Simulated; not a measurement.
## Geometry relaxation of C21O (part 1 of 3)

The run: geometry relaxation of C21O (slab, 22 atoms in the cell). Method and program: DFT PBE, scalar-relativistic, plane waves, PAW, no spin polarisation.

The structure derives from a Materials Project entry. The input holds or restrains some coordinates. Forces given for the steps count only the free coordinates. It belongs to a series of runs on one base structure; here: CO at a top C site, atoms relaxed.

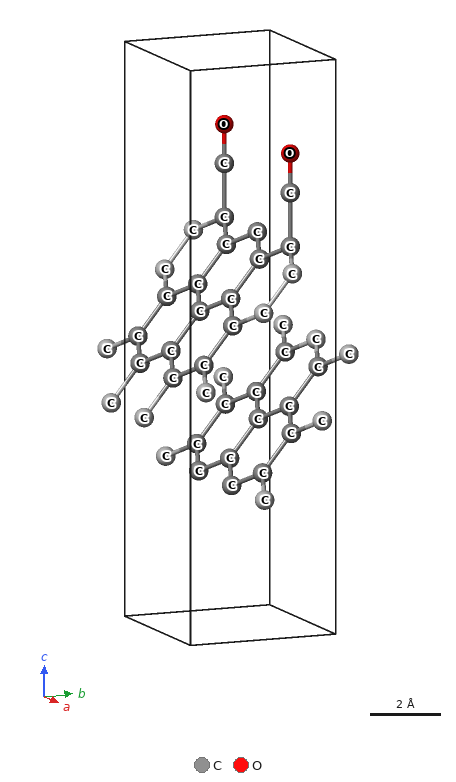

**Figure 1.** The starting structure (ball-and-stick view of the cell of the calculation, with the vacuum cut short, seen slightly off an axis; neighbours outside the cell are drawn fainter). An atom can appear more than once, as a periodic image. Near neighbours in the periodic cell (some may lie outside the picture): C has 2 C at 1.42 Å; C has 3 C at 1.42 to 1.58 Å; C has 1 C at 1.58 Å and 1 O at 1.15 Å; O has 1 C at 1.15 Å.

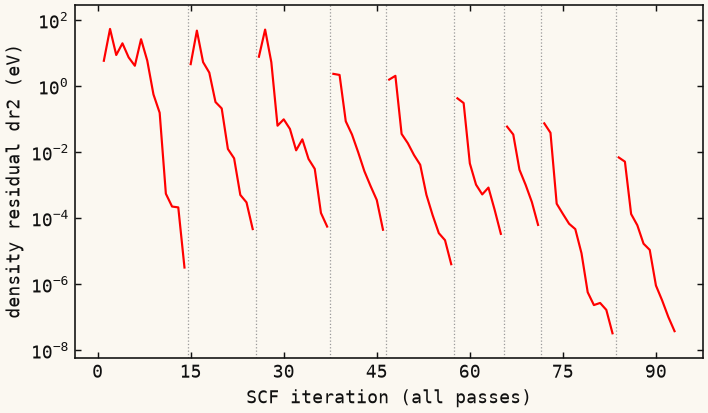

**Figure 2.** Convergence of the self-consistent field: density residual dr2 against the SCF iteration. The dotted lines part the SCF passes of the relaxation: geometry steps, rejected trials and re-solves on a re-selected basis. The 9 passes take 6 to 14 iterations each, 93 in all.

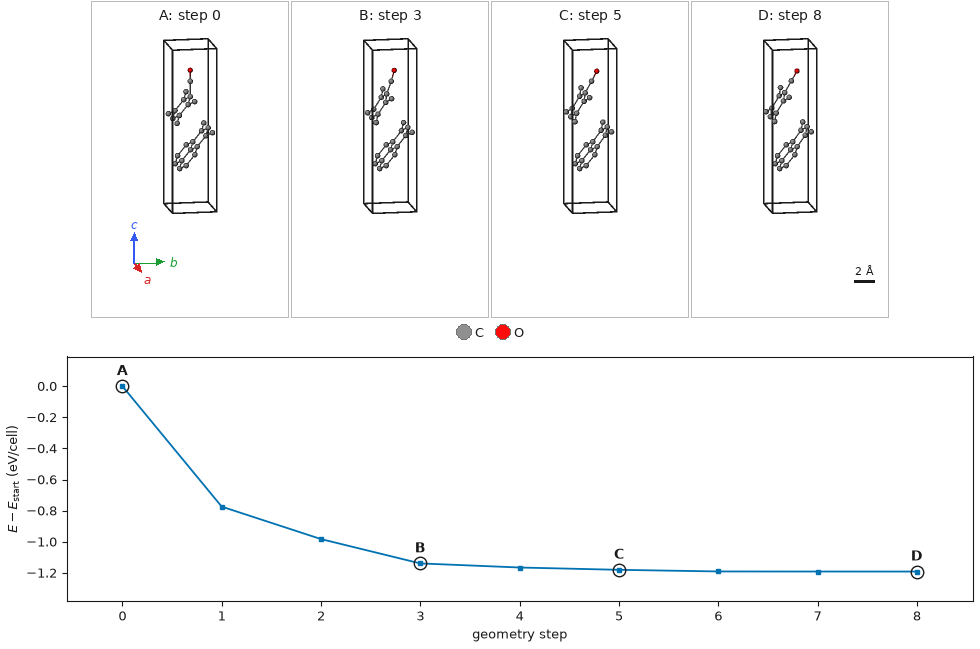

**Figure 3.** Frames of the restrained relaxation (ball-and-stick view of the cell of the calculation, with the vacuum cut short (origin shifted), seen slightly off an axis) above the curves, on which the letters mark them (the first geometry is step 0 here and step 1 in the log).

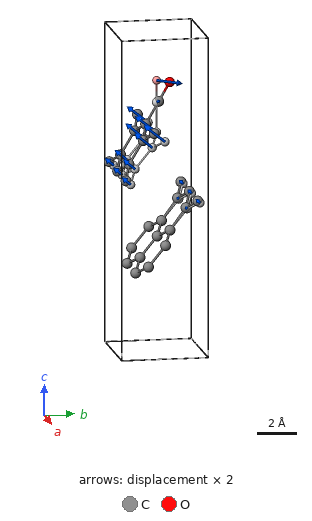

**Figure 4.** Start (faint) and end (solid) with the displacements as blue arrows, magnified 2 times (ball-and-stick view of the cell of the calculation, with the vacuum cut short (origin shifted), seen slightly off an axis). After 8 geometry steps the energy has fallen by 1.192 eV per cell of the calculation. The largest force component goes from 4.6 to 0.018 eV/Å. The largest moves, 0.73 Å, are those of C19 and C20. Largest moves by element: C 0.73 Å, O 0.70 Å. The cell doesn't change. Among the contacts that change: C19–C21 1.580 → 1.361 Å, C17–C20 1.418 → 1.384 Å, C15–C17 1.418 → 1.437 Å, C11–C13 1.418 → 1.427 Å. Among the angles that change: C17–C19–C21 112.7° → 118.6°, C17–C19–C18 120.0° → 122.7°, C15–C17–C19 120.0° → 117.4°. (Atoms are counted from 1 in the order of the input.)

These pictures come from the run below.

**Input file**
```yaml
crystal:
  lattice:
    - [4.91312976, 0.0, 0.0]
    - [0.0, 4.53196724, 0.0]
    - [0.0, 0.0, 27.8545738935]
  atoms:
    - { symbol: C, position: [0.25, 0.39706956, 0.3231067197] }
    - { symbol: C, position: [0.75, 0.39706956, 0.3231067197] }
    - { symbol: C, position: [0.0, 0.49645133, 0.3427664786] }
    - { symbol: C, position: [0.5, 0.49645133, 0.3427664786] }
    - { symbol: C, position: [0.0, 0.69490985, 0.3821361651] }
    - { symbol: C, position: [0.5, 0.69490985, 0.3821361651] }
    - { symbol: C, position: [0.25, 0.79429163, 0.4017959149] }
    - { symbol: C, position: [0.75, 0.79429163, 0.4017959149] }
    - { symbol: C, position: [0.25, 0.99275015, 0.4411656014] }
    - { symbol: C, position: [0.75, 0.99275015, 0.4411656014] }
    - { symbol: C, position: [0.0, 0.09213193, 0.4608253603] }
    - { symbol: C, position: [0.5, 0.09213193, 0.4608253603] }
    - { symbol: C, position: [0.0, 0.29059044, 0.5001950468] }
    - { symbol: C, position: [0.5, 0.29059044, 0.5001950468] }
    - { symbol: C, position: [0.25, 0.38997222, 0.5198547966] }
    - { symbol: C, position: [0.75, 0.38997222, 0.5198547966] }
    - { symbol: C, position: [0.25, 0.58843074, 0.5592244831] }
    - { symbol: C, position: [0.75, 0.58843074, 0.5592244831] }
    - { symbol: C, position: [0.0, 0.68781252, 0.578884242] }
    - { symbol: C, position: [0.5, 0.68781252, 0.578884242] }
    - { symbol: C, position: [0.0, 0.68781252, 0.6356074216] }
    - { symbol: O, position: [0.0, 0.68781252, 0.6768932803] }
basis:
  ecutwfc: 600.0
  fft_grid_basis: typed
kpoints:
  mp_grid: { grid: [5, 6, 1] }
hamiltonian:
  xc: pbe
  pseudopotentials: { kind: paw }
scf:
  occupations: { method: gaussian, width: 0.1 }
output:
  forces: true
  eigenvalues: true
efield:
  axis: 3
  dipole_correction: true
  ramp_width: 0.04
relax:
  adjacent_minimum: "off"
  f_tol: 0.04
  max_steps: 40
  constraints: [{ sites: [0, 1, 2, 3, 4, 5, 6, 7] }]
```

Launch command:
```bash
dft run input.yaml --threads 2 --pin off --max-ram 4423MiB --backend cpu --events-out ev --progress --plain --runs-dir out
```

**Log**
```
Engine: dft, x86_64-unknown-linux-gnu
Pseudopotentials: kind: paw
Pseudopotential: C, paw, valence charge 4, recommended cutoff 420 eV (normal), C.paw
Pseudopotential: O, paw, valence charge 6, recommended cutoff 420 eV (normal), O.paw
Functional definition: PBE
  parameter kappa = 0.804
  parameter beta = 0.06672455060314922
  exchange = pbe_x(kappa = kappa, mu = beta*pi^2/3)
  correlation = pbe_c(beta = beta)
Crystal: 22 atoms, lattice volume = 620.214 Å³
Basis set: ecut = 600 eV, 20699 PW (Γ), exchange–correlation on 80×80×450 points (8 copies of the dense FFT grid, shifted against one another)
Bands: 67, of which v1, the nominal top of the filled ones, is band 45 counted from 1 (44 counted from 0)
Symmetry: 2 space group operations
Space group: Pm (ITA 6), of the structure as read, at distance tolerance 8.5e-5 Å
k-points: 12 of 30 (time reversal used)
Non-local potential: C, projectors of the file, l = 0: 2, l = 1: 2, l = 2: 1
Non-local potential: O, projectors of the file, l = 0: 2, l = 1: 2, l = 2: 1
PAW form: soft (Blöchl's): semilocal exchange-correlation on the pseudo side does not see the compensation charge
PAW one-centre angular grid: C, 110 points (default); XC on 64 Gauss nodes
PAW one-centre angular grid: O, 110 points (default); XC on 64 Gauss nodes
Initial density: superposition of atomic densities (neutral atoms: chi_scale 0, normalization atom), corrected by the library's trained network
Initial wavefunctions: pseudopotential atomic-orbital guess
Functional: x = pbe(κ = 0.804, μ = 0.2195149727645171), c = pbe(β = 0.06672455060314922)
SCF iter   1: F=—  HF=-5824.576203 eV  |F-HF|=—  |Δ(HF+E_count)|=         —  Δρ=1.32e-2  dr2=5.83e0  ethr=1.77e-3  p=0.219 e·Å  D=6.38e-2 V/Å  ΔV_dip=-1.78 eV  dr2_dipole=1.64e0  V_vac-E_F(+/−)=5.42/7.20 eV  ⟨swp⟩=12.5  Hψ=5531  notcnv=0  defer=120
efield: sawtooth ramp at fractional position 0.9800 (placed from the atoms, in the widest stretch of the axis that holds none; the zero of the levels goes with the place), width 0.0400; the density the first Hamiltonian is built on has a dipole p = 0.219 e·Å; the dipole correction subtracts the counter field D = 6.38e-2 V/Å, which shifts the + side's vacuum level by -1.78 eV against the − side's; the planar-averaged density in the ramp window peaks in size at 2.9e-6 e/Å³
preconditioner: auto → LDOS  [metal: Δε(μ)=0.061 eV  Ē_g=13.434 eV  σ=0.100 eV  W_gap=0.33  n_scr=88 (ndim 8)  ℏωp=14.0 eV  f_vac=0.608  D(μ)=7.45/eV (n_scr^D=36)  β→1.0]
SCF iter   2: F=—  HF=-5826.046942 eV  |F-HF|=—  |Δ(HF+E_count)|=    1.47e0  Δρ=3.97e-2  dr2=5.38e1  ethr=1.77e-3  p=0.152 e·Å  D=4.43e-2 V/Å  ΔV_dip=-1.24 eV  dr2_dipole=1.83e1  V_vac-E_F(+/−)=4.82/6.05 eV  ⟨swp⟩=3.2  Hψ=1326  notcnv=0  defer=161  recentre
preconditioner: auto → Resta (q_TF=auto, 1.978 Å⁻¹)  ε∞=2.1  [insulator: Δε(μ)=0.504 eV  Ē_g=13.445 eV  σ=0.100 eV  W_gap=1.00  n_scr=88 (ndim 8)  ℏωp=14.0 eV  f_vac=0.609  D(μ)=0.01/eV (n_scr^D=0)  ε∞_Penn≈2.1  vacuum switching on, ρ_ref=1.3e-2 e/Å³  β→0.5]
SCF iter   3: F=—  HF=-5824.578387 eV  |F-HF|=—  |Δ(HF+E_count)|=    1.47e0  Δρ=1.07e-2  dr2=8.72e0  ethr=1.77e-3  p=0.280 e·Å  D=8.18e-2 V/Å  ΔV_dip=-2.28 eV  dr2_dipole=3.47e0  V_vac-E_F(+/−)=4.67/6.95 eV  ⟨swp⟩=2.2  Hψ=1115  notcnv=0  defer=161
SCF iter   4: F=—  HF=-5824.347302 eV  |F-HF|=—  |Δ(HF+E_count)|=   2.31e-1  Δρ=1.94e-2  dr2=1.97e1  ethr=1.77e-3  p=0.171 e·Å  D=4.98e-2 V/Å  ΔV_dip=-1.39 eV  dr2_dipole=7.51e0  V_vac-E_F(+/−)=5.15/6.53 eV  ⟨swp⟩=1.1  Hψ=937  notcnv=0  defer=156
SCF iter   5: F=—  HF=-5824.386808 eV  |F-HF|=—  |Δ(HF+E_count)|=   3.95e-2  Δρ=9.85e-3  dr2=7.38e0  ethr=1.77e-3  p=0.236 e·Å  D=6.89e-2 V/Å  ΔV_dip=-1.92 eV  dr2_dipole=2.96e0  V_vac-E_F(+/−)=4.71/6.63 eV  ⟨swp⟩=2.0  Hψ=664  notcnv=0  defer=156
SCF iter   6: F=—  HF=-5824.263419 eV  |F-HF|=—  |Δ(HF+E_count)|=   1.23e-1  Δρ=7.47e-3  dr2=4.12e0  ethr=1.77e-3  p=0.203 e·Å  D=5.94e-2 V/Å  ΔV_dip=-1.65 eV  dr2_dipole=1.65e0  V_vac-E_F(+/−)=4.86/6.52 eV  ⟨swp⟩=1.1  Hψ=938  notcnv=0  defer=156
SCF iter   7: F=—  HF=-5824.375168 eV  |F-HF|=—  |Δ(HF+E_count)|=   1.12e-1  Δρ=2.28e-2  dr2=2.62e1  ethr=1.77e-3  p=0.136 e·Å  D=3.96e-2 V/Å  ΔV_dip=-1.10 eV  dr2_dipole=9.84e0  V_vac-E_F(+/−)=5.07/6.17 eV  ⟨swp⟩=1.6  Hψ=648  notcnv=0  defer=156  recentre
SCF iter   8: F=—  HF=-5824.254950 eV  |F-HF|=—  |Δ(HF+E_count)|=   1.20e-1  Δρ=9.72e-3  dr2=5.89e0  ethr=1.77e-3  p=0.151 e·Å  D=4.39e-2 V/Å  ΔV_dip=-1.22 eV  dr2_dipole=2.28e0  V_vac-E_F(+/−)=5.00/6.23 eV  ⟨swp⟩=1.0  Hψ=936  notcnv=0  defer=157
SCF iter   9: F=—  HF=-5824.228998 eV  |F-HF|=—  |Δ(HF+E_count)|=   2.60e-2  Δρ=2.99e-3  dr2=5.58e-1  ethr=1.77e-3  p=0.159 e·Å  D=4.64e-2 V/Å  ΔV_dip=-1.29 eV  dr2_dipole=2.15e-1  V_vac-E_F(+/−)=4.96/6.25 eV  ⟨swp⟩=1.0  Hψ=644  notcnv=0  defer=157
SCF iter  10: F=—  HF=-5824.226832 eV  |F-HF|=—  |Δ(HF+E_count)|=   2.17e-3  Δρ=1.61e-3  dr2=1.55e-1  ethr=6.20e-4  p=0.159 e·Å  D=4.65e-2 V/Å  ΔV_dip=-1.30 eV  dr2_dipole=5.87e-2  V_vac-E_F(+/−)=4.94/6.24 eV  ⟨swp⟩=1.0  Hψ=644  notcnv=0  defer=158
SCF iter  11: F=—  HF=-5824.226034 eV  |F-HF|=—  |Δ(HF+E_count)|=   7.98e-4  Δρ=1.26e-4  dr2=5.47e-4  ethr=1.72e-4  p=0.160 e·Å  D=4.65e-2 V/Å  ΔV_dip=-1.30 eV  dr2_dipole=2.54e-4  V_vac-E_F(+/−)=4.94/6.24 eV  ⟨swp⟩=1.0  Hψ=644  notcnv=0  defer=158
SCF iter  12: F=—  HF=-5824.225742 eV  |F-HF|=—  |Δ(HF+E_count)|=   2.91e-4  Δρ=1.08e-4  dr2=2.24e-4  ethr=6.08e-7  p=0.161 e·Å  D=4.69e-2 V/Å  ΔV_dip=-1.31 eV  dr2_dipole=3.60e-5  V_vac-E_F(+/−)=4.93/6.24 eV  ⟨swp⟩=1.9  Hψ=765  notcnv=0  defer=158
SCF iter  13: F=—  HF=-5824.225737 eV  |F-HF|=—  |Δ(HF+E_count)|=   5.26e-6  Δρ=6.34e-5  dr2=2.11e-4  ethr=2.49e-7  p=0.160 e·Å  D=4.68e-2 V/Å  ΔV_dip=-1.30 eV  dr2_dipole=7.72e-5  V_vac-E_F(+/−)=4.94/6.24 eV  ⟨swp⟩=1.2  Hψ=674  notcnv=0  defer=158
SCF iter  14: F=-5824.225733 eV  HF=-5824.225736 eV  |F-HF|=3.48e-6  |Δ(HF+E_count)|=   1.20e-6  Δρ=1.18e-5  dr2=3.18e-6  ethr=4.44e-8  p=0.160 e·Å  D=4.68e-2 V/Å  ΔV_dip=-1.30 eV  dr2_dipole=6.31e-7  V_vac-E_F(+/−)=4.94/6.24 eV  ⟨swp⟩=22.2  Hψ=4987  notcnv=0
SCF 1 converged in 14 iterations: F = -5824.225733 eV  dr2 = 3.18e-6
  greatest PAW one-centre occupation: 0.891 electrons in one spin orbital (limit 2), on the O atom at site 21 (counted from 0), in its partial waves of l = 0
relax step   1: F+E_penalty+E_count = -5824.22573252 eV  Δ(F+E_penalty+E_count) = +0.000e0 eV  max|allowed force component| = 4.621e0 eV/Å  Δτ_max = 0.0000 Å  (14 SCF iters, dr2 threshold 4.00e-5 eV, accepted)
Initial density: handed on by an earlier stage of this run
Initial wavefunctions: those handed on with the density
```

The PBE relaxation behind this (22 atoms in its input) needed 7.3 min on 2 threads of Intel Xeon Platinum 8375C (Ice Lake), with a peak memory of 1.7 GiB. The host was shared, and the program was a development build.
